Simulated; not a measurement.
# Be: single-point calculation

- system: Be (P6₃/mmc, 2 atoms in the cell)
- method: DFT PBE, scalar-relativistic, plane waves, PAW, no spin polarisation

The structure derives from an entry of the Crystallography Open Database. It belongs to a series of runs on one base structure; here: strain -0.050 along x and y, -0.025 along z, atoms carried along. Figures and captions count atoms from 1; the log counts them from 0 in places.

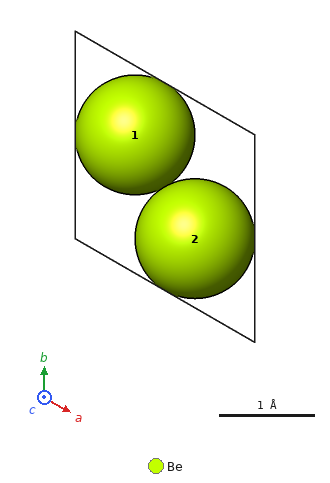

*The input geometry (spheres-only view of the cell of the calculation, along the c axis; atoms are numbered from 1 in the order of the input). An atom can appear more than once, as a periodic image.*

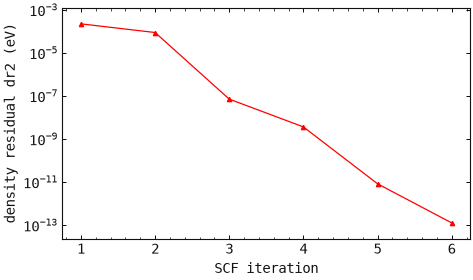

*Convergence of the self-consistent field: density residual dr2 against the SCF iteration.*

The residual falls at every step.

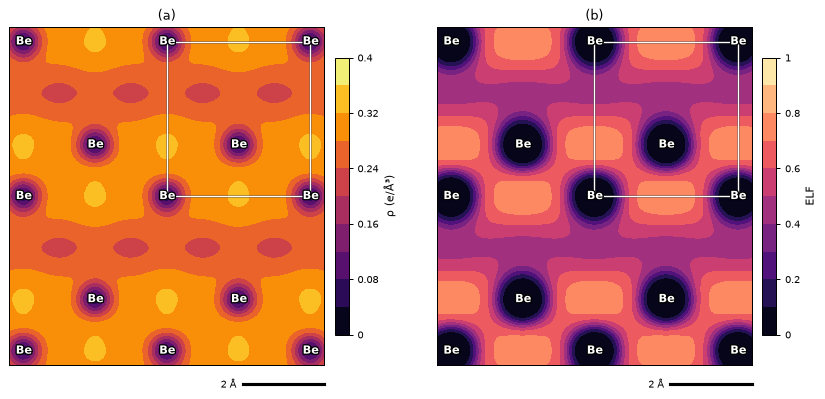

*(a) valence electron density; (b) electron localisation function on the (110) plane of the conventional cell.*

Be–Be (2.16 Å): ρ at the midpoint is about 0.3 e/Å³, a local maximum along the line; the ELF peaks at about 0.65 between the atoms. Away from the nuclei the density in this plane falls to 0.23 e/Å³ at its lowest. Core electrons are frozen (PAW), so the fields are smoothed inside the atomic spheres.

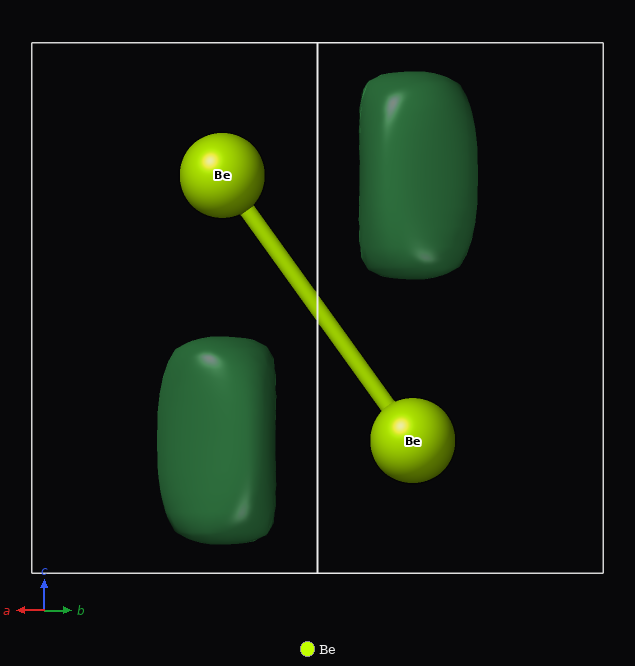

*Isosurface of the ELF at 0.7 (green), seen along [110]. Core shells and regions of very low density are left out. Sticks mark near contacts. The outline is the cell set on symmetry axes.*

Values along the shortest contacts: Be–Be (2.16 Å): the ELF peaks at about 0.65 between the atoms.

These pictures come from the run below.

Input
```yaml
crystal:
  lattice:
    - [2.1845268857, 0.0, 0.0]
    - [-1.0922634429, 1.8918557782, 0.0]
    - [0.0, 0.0, 3.5108775]
  atoms:
    - { symbol: Be, position: [0.3333333333, 0.6666666667, 0.25] }
    - { symbol: Be, position: [0.6666666667, 0.3333333333, 0.75] }
basis:
  ecutwfc: 420
kpoints:
  mp_grid: { grid: [24, 24, 14] }
hamiltonian:
  xc: pbe
scf:
  occupations: { method: gaussian, width: 0.15 }
output:
  forces: true
  stress: true
  eigenvalues: true
  write_density: true
  write_potential: true
  elf: true
  volumetric_format: npy
```

Launched with:
```bash
dft run input.yaml --threads 1 --pin off --max-ram 2560MiB --backend cpu --events-out ev --progress --plain --runs-dir out
```

Log
```
Engine: dft, aarch64-unknown-linux-gnu
Pseudopotentials: kind: paw
Pseudopotential: Be, paw, valence charge 2, recommended cutoff 420 eV (normal), Be.paw
Functional definition: PBE
  parameter kappa = 0.804
  parameter beta = 0.06672455060314922
  exchange = pbe_x(kappa = kappa, mu = beta*pi^2/3)
  correlation = pbe_c(beta = beta)
Crystal: 2 atoms, lattice volume = 14.510 Å³
Basis set: ecut = 420 eV, 287 PW (Γ), exchange–correlation on 30×30×48 points (8 copies of the dense FFT grid, shifted against one another)
Bands: 6, of which v1, the nominal top of the filled ones, is band 2 counted from 1 (1 counted from 0)
Symmetry: 24 space group operations
Space group: P63/mmc (ITA 194), of the structure as read, at distance tolerance 2.4e-5 Å
k-points: 488 of 8064
Non-local potential: Be, projectors of the file, l = 0: 2, l = 1: 2, l = 2: 1
PAW form: soft (Blöchl's): semilocal exchange-correlation on the pseudo side does not see the compensation charge
PAW one-centre angular grid: Be, 110 points (default); XC on 64 Gauss nodes
Initial density: superposition of atomic densities (neutral atoms: chi_scale 0, normalization atom), corrected by the library's trained network
Initial wavefunctions: pseudopotential atomic-orbital guess
Functional: x = pbe(κ = 0.804, μ = 0.2195149727645171), c = pbe(β = 0.06672455060314922)
SCF iter   1: F=—  HF=-185.476101 eV  |F-HF|=—  |Δ(HF+E_count)|=         —  Δρ=1.53e-3  dr2=2.20e-4  ethr=1.77e-3  ⟨swp⟩=5.3  Hψ=24830  notcnv=0
preconditioner: auto → none  [metal: Δε(μ)=0.020 eV  Ē_g=13.744 eV  σ=0.150 eV  W_gap=0.07  n_scr=2 (ndim 8)  ℏωp=19.5 eV  f_vac=0.000  D(μ)=0.22/eV (n_scr^D=0)  sad-step TF]
SCF iter   2: F=—  HF=-185.476170 eV  |F-HF|=—  |Δ(HF+E_count)|=   6.92e-5  Δρ=9.45e-4  dr2=8.70e-5  ethr=5.51e-6  ⟨swp⟩=1.3  Hψ=7011  notcnv=0
SCF iter   3: F=—  HF=-185.476181 eV  |F-HF|=—  |Δ(HF+E_count)|=   1.12e-5  Δρ=2.90e-5  dr2=7.02e-8  ethr=2.17e-6  ⟨swp⟩=1.0  Hψ=2926  notcnv=0
iter 4 did not close the SCF: its close was put off for the readings that it lacked (scf_convergence_deferred on its scf_iter line)
SCF iter   4: F=-185.476181 eV  HF=-185.476181 eV  |F-HF|=8.85e-10  |Δ(HF+E_count)|=   3.67e-7  Δρ=5.64e-6  dr2=3.59e-9  ethr=1.75e-9  ⟨swp⟩=2.2  Hψ=3847  notcnv=0
iter 5 did not close the SCF: its close was put off for the readings that it lacked (scf_convergence_deferred on its scf_iter line)
SCF iter   5: F=-185.476181 eV  HF=-185.476181 eV  |F-HF|=2.19e-12  |Δ(HF+E_count)|=  7.97e-10  Δρ=3.82e-7  dr2=8.18e-12  ethr=8.97e-11  ⟨swp⟩=1.0  Hψ=2927  notcnv=0
SCF iter   6: F=-185.476181 eV  HF=-185.476181 eV  |F-HF|=1.14e-13  |Δ(HF+E_count)|=  4.18e-12  Δρ=3.72e-8  dr2=1.25e-13  ethr=1.00e-12  ⟨swp⟩=3.0  Hψ=9354  notcnv=0
SCF 1 converged in 6 iterations: F = -185.476181 eV  dr2 = 1.25e-13
  greatest PAW one-centre occupation: 0.381 electrons in one spin orbital (limit 2), on the Be atom at site 1 (counted from 0), in its partial waves of l = 0
SCF converged after 6 iterations
Free energy (F): -185.476181 eV
Harris-Foulkes:  -185.476181 eV  (|F-HF|=1.14e-13)
Internal energy: -185.473741 eV  (E = F + TS)
E sigma→0 (E₀):  -185.474961 eV
Entropy (-TS):   -0.002441 eV (-1.220 meV/atom)
Fermi energy:    8.997031 eV
--- Per-component energies (eV) ---
  E_band       = 14.558269
  E_kinetic    = 44.460884
  E_local      = 6.401383  (includes V_loc(G=0)·N_el)
  E_nonlocal   = 9.267859
  E_hartree    = 0.085769
  E_xc         = -40.448247
  E_vxc        = -42.751873  (∫ρ·V_xc dr)
  E_paw        = -119.312576  (= ΣΔE_a)
  E_vpaw       = -2.991521  (= ΣTr[D̂ρ^β])
  E_aug_tail   = -0.000001  (compensation charges beyond the density's cutoff)
  E_ewald      = -85.928811
  E_smearing   = -0.002441  (= −TS)
  E_closure    = 0.000000  (closes the sum)
  Σ components = -185.476181   (vs F -185.476181, Δ=0.00e0)
--- Forces (eV/Å), atoms counted from 1 ---
  atom   1  Be     0.00000000    -0.00000000     0.00000000
  atom   2  Be    -0.00000000     0.00000000    -0.00000000
  max |Σ_I F_I| component: 0.00e0 eV/Å
--- Stress (GPa, compression-positive) ---
       14.528852      -0.000000       0.000000
       -0.000000      14.528852       0.000000
        0.000000       0.000000       7.112936
  P = ⅓ Tr σ = 12.0569 GPa (120.569 kbar)
--- Band table (eV; the first three rows and the last of 488) ---
  k-point 0: bands = ["-2.8741", "3.9906", "10.0099", "26.5005", "26.5005", "29.4163"]
  k-point 1: bands = ["-2.8297", "3.7320", "10.3756", "26.5418", "26.5418", "29.4021"]
  k-point 2: bands = ["-2.6966", "3.0953", "11.3323", "26.6643", "26.6643", "29.3134"]
  k-point 487: bands = ["7.8301", "7.8301", "9.3044", "9.3044", "16.0834", "16.0834"]
```

Results in brief

| quantity | value |
| --- | --- |
| outcome | converged |
| space group (tolerance 0.01 Å) | P6₃/mmc (194) |
| electrons treated | 4 |
| free energy | −185.4762 eV |
| Fermi energy | 8.997 eV |
| gap on the k-point mesh | none (metallic) |
| pressure | 12.06 GPa |
| largest force (length of the vector) | under 0.001 eV/Å |
| hardware | 1 thread of Arm Neoverse V1, 24 GiB of memory available, shared host |
| wall time | 4.2 s |
| peak memory | 0.32 GiB |
